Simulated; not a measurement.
# NaF: vibrational heat capacity

Villiaumite (NaF, space group Fm3̄m, No. 225), a = 4.629 Å. The phonons behind the curve were computed with PBEsol by linear response on a 4 × 4 × 4 mesh of wavevectors, at the computed lattice constants.

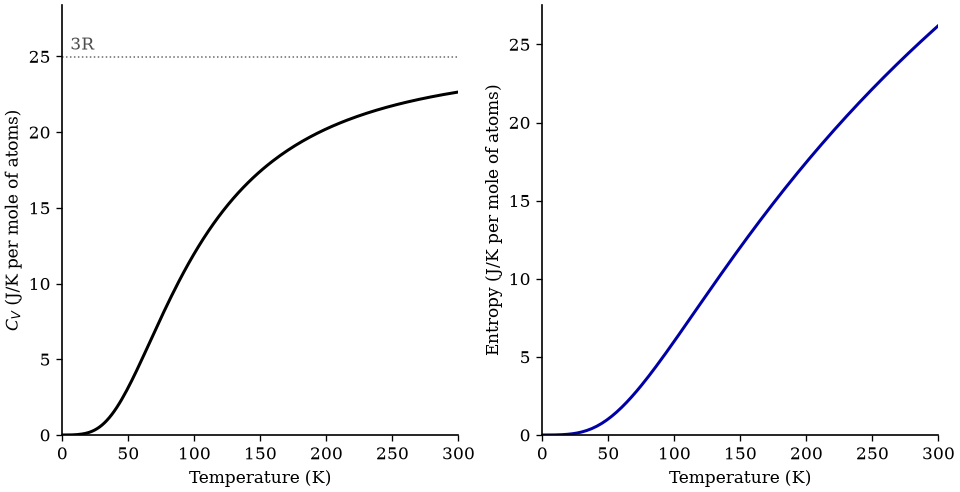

At 300 K the heat capacity is 22.7 J/K per mole of atoms, 91 % of the classical 3R = 24.9. It passes half of the classical value at 103 K. The highest phonon frequency is 400 cm⁻¹, which corresponds to 576 K: far below that temperature the stiffest modes are hardly excited. The vibrational entropy at 300 K is 26.2 J/K per mole of atoms. The calculation is harmonic and at constant volume, so a measured heat capacity at constant pressure lies somewhat higher at high temperature.

Measured cost: 32 s on 4 threads of Arm Neoverse V2, shared host (DFPT phonons, PBEsol, NaF, 2 atoms, k-mesh 8×8×8, cutoff 420 eV, q-mesh 4×4×4).
